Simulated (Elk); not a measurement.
# Ag3SI (Pm-3m): optical spectra by all-electron TDDFT kernels and BSE, part 2 of 2

Wanted: ε₂ and ε(0) of Ag3SI (Pm-3m) at five levels, with cost.

Elk 11.2.3 (patched build); PBEsol with a scissors shift, linear response and BSE, all-electron APW+lo. Known limits of the many-body steps: not at the basis limit; bindings not settled in the k mesh.

So far. Step 7 (Bootstrap kernel): ε(0) = 7.59, tallest peak 14.2 at 4.90 eV. Step 8 (Adiabatic LDA kernel): ε(0) = 6.92, tallest peak 12.4 at 5.00 eV.

## 10. BSE

Level of this step: Bethe-Salpeter equation on PBEsol with a scissors shift, all-electron APW+lo (Elk).

Light makes an electron and a hole together. The Bethe-Salpeter equation adds their screened attraction and their exchange, in a window of bands around the gap.

Input file elk.in:

```
tasks
  185
  186
  187

xctype
  22

rgkmax
  8.5

gmaxvr
  18.0

lmaxapw
  10

lmaxo
  8

nxlo
  2

lorbcnd
  .true.

autolinengy
  .true.

tshift
  .false.

ngridk
  4 4 4

vkloff
  0.05 0.15 0.25

nempty
  10

swidth
  0.00551

scissor
  0.04632

gmaxrf
  2.5

wplot
  223 100 0
  0.0 0.4099

optcomp
  1 1
  2 2
  3 3

nvbse
  4

ncbse
  4

sppath
  './'

avec
  9.2407607494 0.0000000000 0.0000000000
  0.0000000000 9.2407607494 0.0000000000
  0.0000000000 0.0000000000 9.2407607494

atoms
  3
  'Ag.in'
  3
  0.5000000000 0.5000000000 0.0000000000
  0.0000000000 0.5000000000 0.5000000000
  0.5000000000 0.0000000000 0.5000000000
  'S.in'
  1
  0.5000000000 0.5000000000 0.5000000000
  'I.in'
  1
  0.0000000000 0.0000000000 0.0000000000
```

Command:

```sh
$ OMP_NUM_THREADS=8 elk > log
```

Numbers of over 12 decimals in the logs are rounded to 6 here.

What it wrote:

```text
┌─────────────────────────────────┐
│ Elk code version 11.2.3 started │
└─────────────────────────────────┘

Info(readinput): the functional depends on the density's gradient
 muffin-tin radial points multiplied by    2.00000
 (not where nrmtscf is given)

┌────────────────────┐
│ Current task : 185 │
└────────────────────┘
Info(checkmt): changed muffin-tin radius of species 1 (Ag) from   2.6000 to   2.4756
Info(checkmt): changed muffin-tin radius of species 2 (S) from   2.2000 to   2.0948

Info(writehmlbse): setting up BSE Hamiltonian matrix
Info(hmlxbse): 1 of 64 k-points
Info(hmlxbse): 2 of 64 k-points
[... further progress lines ...]

Info(writehmlbse): BSE Hamiltonian matrix written to HMLBSE.OUT

┌────────────────────┐
│ Current task : 186 │
└────────────────────┘
Info(writeevbse): diagonalising the BSE Hamiltonian matrix

Info(writeevbse):
 BSE eigenvectors and eigenvalues written to EVBSE.OUT
 BSE eigenvalues written to EIGVAL_BSE.OUT

┌────────────────────┐
│ Current task : 187 │
└────────────────────┘

Info(dielectric_bse):
 dielectric tensor written to EPSILON_BSE_ij.OUT
 for components
  i = 1, j = 1
  i = 2, j = 2
  i = 3, j = 3

┌──────────────────┐
│ Elk code stopped │
└──────────────────┘
```

It took 2.8 min on 8 threads of Arm Neoverse V1, shared host; peak memory 0.66 GiB.

ε(0) = 5.52, tallest peak 12.2 at 4.60 eV; lowest state 2.024 eV.

The ε₂, BSE has structure finer than the step of the table below, so its rows give means over 1 eV, whole bins alone (the curve runs from 0 to 11.1 eV). Peaks (eV: height): 4.0: 11.8, 4.6: 12.2.

Broadening 0.15 eV; scissors 1.26 eV from TB09; shifted mesh; transition window only; mean of xx, yy and zz. Limits: finite bands, cutoff and mesh; exciton not shown settled in the k mesh. Table of ε₂, BSE by photon energy; means over each step:

| photon energy (eV) | ε₂, BSE |
| --- | --- |
| 1 | 0.135 |
| 2 | 1.11 |
| 3 | 4.18 |
| 4 | 9.88 |
| 5 | 7.99 |
| 6 | 3.47 |
| 7 | 1.86 |
| 8 | 0.476 |
| 9 | 0.124 |
| 10 | 0.0633 |

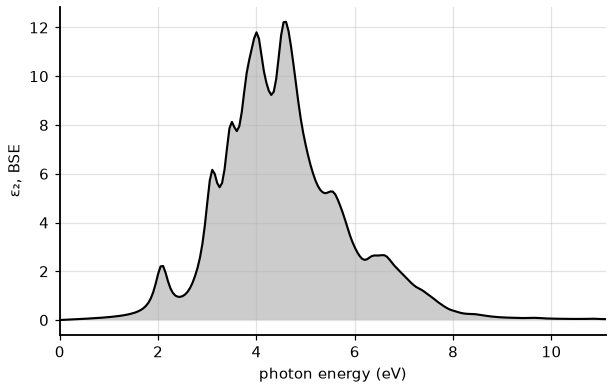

ε₂, BSE, plotted against photon energy.

## 11. BSE, triplet (no exchange term)

elk.in, as its differences from that of step 10:

```diff
@@ -65,2 +65,5 @@
 
+hxbse
+  .false.
+
 sppath
```

Command:

```sh
$ OMP_NUM_THREADS=8 elk > log
```

What it wrote:

```text
┌─────────────────────────────────┐
│ Elk code version 11.2.3 started │
└─────────────────────────────────┘

Info(readinput): the functional depends on the density's gradient
 muffin-tin radial points multiplied by    2.00000
 (not where nrmtscf is given)

┌────────────────────┐
│ Current task : 185 │
└────────────────────┘
Info(checkmt): changed muffin-tin radius of species 1 (Ag) from   2.6000 to   2.4756
Info(checkmt): changed muffin-tin radius of species 2 (S) from   2.2000 to   2.0948

Info(writehmlbse): setting up BSE Hamiltonian matrix
Info(hmldbse): 1 of 64 k-points
Info(hmldbse): 2 of 64 k-points
[... further progress lines ...]

Info(writehmlbse): BSE Hamiltonian matrix written to HMLBSE.OUT

┌────────────────────┐
│ Current task : 186 │
└────────────────────┘
Info(writeevbse): diagonalising the BSE Hamiltonian matrix

Info(writeevbse):
 BSE eigenvectors and eigenvalues written to EVBSE.OUT
 BSE eigenvalues written to EIGVAL_BSE.OUT

┌────────────────────┐
│ Current task : 187 │
└────────────────────┘

Info(dielectric_bse):
 dielectric tensor written to EPSILON_BSE_ij.OUT
 for components
  i = 1, j = 1
  i = 2, j = 2
  i = 3, j = 3

┌──────────────────┐
│ Elk code stopped │
└──────────────────┘
```

The job ended after 2.4 min (8 threads; peak memory 0.63 GiB).

The lowest triplet lies at 2.018 eV; without spin-orbit coupling triplets are dark, so no spectrum is read.

## 12. BSE, no direct term

elk.in, as its differences from that of step 11:

```diff
@@ -65,3 +65,3 @@
 
-hxbse
+hdbse
   .false.
```

Command:

```sh
$ OMP_NUM_THREADS=8 elk > log
```

What it wrote:

```text
┌─────────────────────────────────┐
│ Elk code version 11.2.3 started │
└─────────────────────────────────┘

Info(readinput): the functional depends on the density's gradient
 muffin-tin radial points multiplied by    2.00000
 (not where nrmtscf is given)

┌────────────────────┐
│ Current task : 185 │
└────────────────────┘
Info(checkmt): changed muffin-tin radius of species 1 (Ag) from   2.6000 to   2.4756
Info(checkmt): changed muffin-tin radius of species 2 (S) from   2.2000 to   2.0948

Info(writehmlbse): setting up BSE Hamiltonian matrix
Info(hmlxbse): 1 of 64 k-points
Info(hmlxbse): 2 of 64 k-points
[... further progress lines ...]

Info(writehmlbse): BSE Hamiltonian matrix written to HMLBSE.OUT

┌────────────────────┐
│ Current task : 186 │
└────────────────────┘
Info(writeevbse): diagonalising the BSE Hamiltonian matrix

Info(writeevbse):
 BSE eigenvectors and eigenvalues written to EVBSE.OUT
 BSE eigenvalues written to EIGVAL_BSE.OUT

┌────────────────────┐
│ Current task : 187 │
└────────────────────┘

Info(dielectric_bse):
 dielectric tensor written to EPSILON_BSE_ij.OUT
 for components
  i = 1, j = 1
  i = 2, j = 2
  i = 3, j = 3

┌──────────────────┐
│ Elk code stopped │
└──────────────────┘
```

Elapsed: 34 s, on 8 threads; peak memory 0.66 GiB.

ε(0) = 4.92, tallest peak 12.3 at 5.00 eV; lowest state 2.291 eV.

## 13. BSE, fewer transitions

elk.in, as its differences from that of step 12:

```diff
@@ -60,9 +60,6 @@
 nvbse
-  4
+  3
 
 ncbse
-  4
-
-hdbse
-  .false.
+  3
```

Command:

```sh
$ OMP_NUM_THREADS=8 elk > log
```

What it wrote:

```text
┌─────────────────────────────────┐
│ Elk code version 11.2.3 started │
└─────────────────────────────────┘

Info(readinput): the functional depends on the density's gradient
 muffin-tin radial points multiplied by    2.00000
 (not where nrmtscf is given)

┌────────────────────┐
│ Current task : 185 │
└────────────────────┘
Info(checkmt): changed muffin-tin radius of species 1 (Ag) from   2.6000 to   2.4756
Info(checkmt): changed muffin-tin radius of species 2 (S) from   2.2000 to   2.0948

Info(writehmlbse): setting up BSE Hamiltonian matrix
Info(hmlxbse): 1 of 64 k-points
Info(hmlxbse): 7 of 64 k-points
[... further progress lines ...]

Info(writehmlbse): BSE Hamiltonian matrix written to HMLBSE.OUT

┌────────────────────┐
│ Current task : 186 │
└────────────────────┘
Info(writeevbse): diagonalising the BSE Hamiltonian matrix

Info(writeevbse):
 BSE eigenvectors and eigenvalues written to EVBSE.OUT
 BSE eigenvalues written to EIGVAL_BSE.OUT

┌────────────────────┐
│ Current task : 187 │
└────────────────────┘

Info(dielectric_bse):
 dielectric tensor written to EPSILON_BSE_ij.OUT
 for components
  i = 1, j = 1
  i = 2, j = 2
  i = 3, j = 3

┌──────────────────┐
│ Elk code stopped │
└──────────────────┘
```

It took 2 min on 8 threads; peak memory 0.63 GiB; 20 min of CPU time.

ε(0) = 4.73, tallest peak 11.1 at 4.60 eV; lowest state 2.025 eV.

## 14. BSE, beyond Tamm-Dancoff

elk.in, as its differences from that of step 13:

```diff
@@ -60,6 +60,9 @@
 nvbse
-  3
+  4
 
 ncbse
-  3
+  4
+
+bsefull
+  .true.
```

Command:

```sh
$ OMP_NUM_THREADS=8 elk > log
```

What it wrote:

```text
┌─────────────────────────────────┐
│ Elk code version 11.2.3 started │
└─────────────────────────────────┘

Info(readinput): the functional depends on the density's gradient
 muffin-tin radial points multiplied by    2.00000
 (not where nrmtscf is given)

┌────────────────────┐
│ Current task : 185 │
└────────────────────┘
Info(checkmt): changed muffin-tin radius of species 1 (Ag) from   2.6000 to   2.4756
Info(checkmt): changed muffin-tin radius of species 2 (S) from   2.2000 to   2.0948

Info(writehmlbse): setting up BSE Hamiltonian matrix
Info(hmlxbse): 1 of 64 k-points
Info(hmlxbse): 2 of 64 k-points
[... further progress lines ...]

Info(writehmlbse): BSE Hamiltonian matrix written to HMLBSE.OUT

┌────────────────────┐
│ Current task : 186 │
└────────────────────┘
Info(writeevbse): diagonalising the BSE Hamiltonian matrix

Info(writeevbse):
 BSE eigenvectors and eigenvalues written to EVBSE.OUT
 BSE eigenvalues written to EIGVAL_BSE.OUT

┌────────────────────┐
│ Current task : 187 │
└────────────────────┘

Info(dielectric_bse):
 dielectric tensor written to EPSILON_BSE_ij.OUT
 for components
  i = 1, j = 1
  i = 2, j = 2
  i = 3, j = 3

┌──────────────────┐
│ Elk code stopped │
└──────────────────┘
```

Elapsed: 5.4 min, on 8 threads; peak memory 0.71 GiB.

ε(0) = 5.52, tallest peak 12.2 at 4.60 eV; lowest state 2.024 eV.

## 15. BSE, more valence bands than there are

elk.in, as its differences from that of step 14:

```diff
@@ -60,3 +60,3 @@
 nvbse
-  4
+  200
 
@@ -64,5 +64,2 @@
   4
-
-bsefull
-  .true.
```

Command:

```sh
$ OMP_NUM_THREADS=8 elk > log
```

What it wrote:

```text
┌─────────────────────────────────┐
│ Elk code version 11.2.3 started │
└─────────────────────────────────┘

Info(readinput): the functional depends on the density's gradient
 muffin-tin radial points multiplied by    2.00000
 (not where nrmtscf is given)

┌────────────────────┐
│ Current task : 185 │
└────────────────────┘
Info(checkmt): changed muffin-tin radius of species 1 (Ag) from   2.6000 to   2.4756
Info(checkmt): changed muffin-tin radius of species 2 (S) from   2.2000 to   2.0948

Error(genidxbse): not enough valence states, reduce nvbse
```

Wall time 1 s (8 threads); peak memory 0.22 GiB.

The run stopped with an error after 1 s.

The program's words: Error(genidxbse): not enough valence states, reduce nvbse

The fault put into this input: more valence bands than there are.

## 16. The spectra together

All on the shifted 4×4×4 mesh, broadened by 0.15 eV. Times are wall times on 8 threads of Arm Neoverse V1, shared host, good to a factor of about two. BSE times leave out the screening step.

| level | ε(0) | tallest peak (eV) | height | lowest state (eV) | binding (eV) | time |
| --- | --- | --- | --- | --- | --- | --- |
| independent particles | 7.29 | 5.00 | 13.1 | - | - | 6.4 s |
| RPA with local fields | 6.84 | 5.00 | 12.3 | - | - | 58 s |
| bootstrap kernel | 7.59 | 4.90 | 14.2 | - | - | 58 s |
| adiabatic LDA kernel | 6.92 | 5.00 | 12.4 | - | - | 67 s |
| BSE | 5.52 | 4.60 | 12.2 | 2.024 | 0.263 | 2.8 min |
| BSE, triplet (no exchange term) | - | - | - | 2.018 | 0.269 | 2.4 min |
| BSE, no direct term | 4.92 | 5.00 | 12.3 | 2.291 | -0.004 | 34 s |
| BSE, fewer transitions | 4.73 | 4.60 | 11.1 | 2.025 | 0.262 | 2 min |
| BSE, beyond Tamm-Dancoff | 5.52 | 4.60 | 12.2 | 2.024 | 0.263 | 5.4 min |

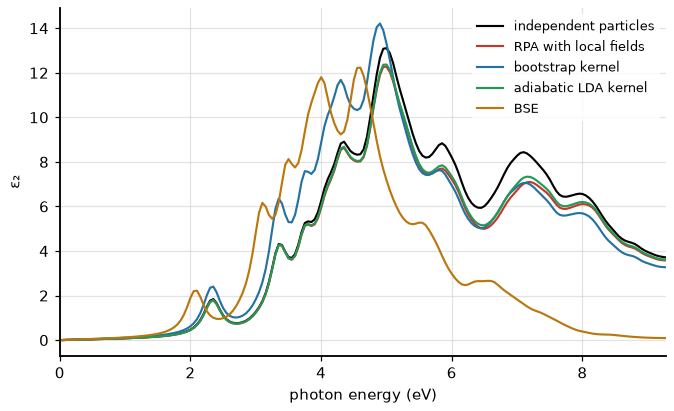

ε₂ at each level.

## 17. What came out

```json
{
 "PBEsol gap": "0.67 eV",
 "TB09 gap": "1.81 eV (loop not fully converged; the shift rests on it)",
 "lowest exciton, BSE": "2.02 eV (not settled in the k mesh)",
 "kernel nearest to BSE": "bootstrap kernel"
}
```

What this shows: Judged by the weight under ε₂ up to 1 eV above the direct gap, bootstrap kernel comes nearest to BSE (67 % of it); the others hold 48 % (independent particles), 47 % (adiabatic LDA kernel) and 47 % (RPA with local fields). BSE puts the lowest exciton at 2.02 eV, 0.26 eV under the least direct gap on this mesh; one mesh cell's Coulomb term is 0.31 eV, so the binding is not shown settled. Local fields lower ε(0) from 7.29 to 6.84. BSE gives 5.52 from its narrow window of bands, against 4.92 without the direct term. No kernel puts its tallest peak under the direct gap; smaller peaks under it are not judged by this test. The variant «triplet (no exchange term)» moves the lowest state by −0.006 eV. The variant «no direct term» moves the lowest state by +0.267 eV. The variant «fewer transitions» moves the lowest state by under 1 meV. The variant «beyond Tamm-Dancoff» moves the lowest state by under 1 meV. The mesh is coarse, so peak shapes are jagged and only trends between levels carry over. The shifted mesh breaks the symmetry, so axes that should agree can differ.

[Paths, hosts, dates, memory and timing lines, banners, echoed tables and standing remarks are left out of the program output.]

[Logs are printed without paths, hosts, clocks, repeated set-up lines and the standing remarks that a program may print on its own settings, such as how far it seeks lower states.]

[Runs of the session that timed out or met a known fault of the program may be left out.]

[Hosts, paths, dates, database ids (printed as entryN), source tags and the programs' standing remarks are cut or masked in the printed files.]
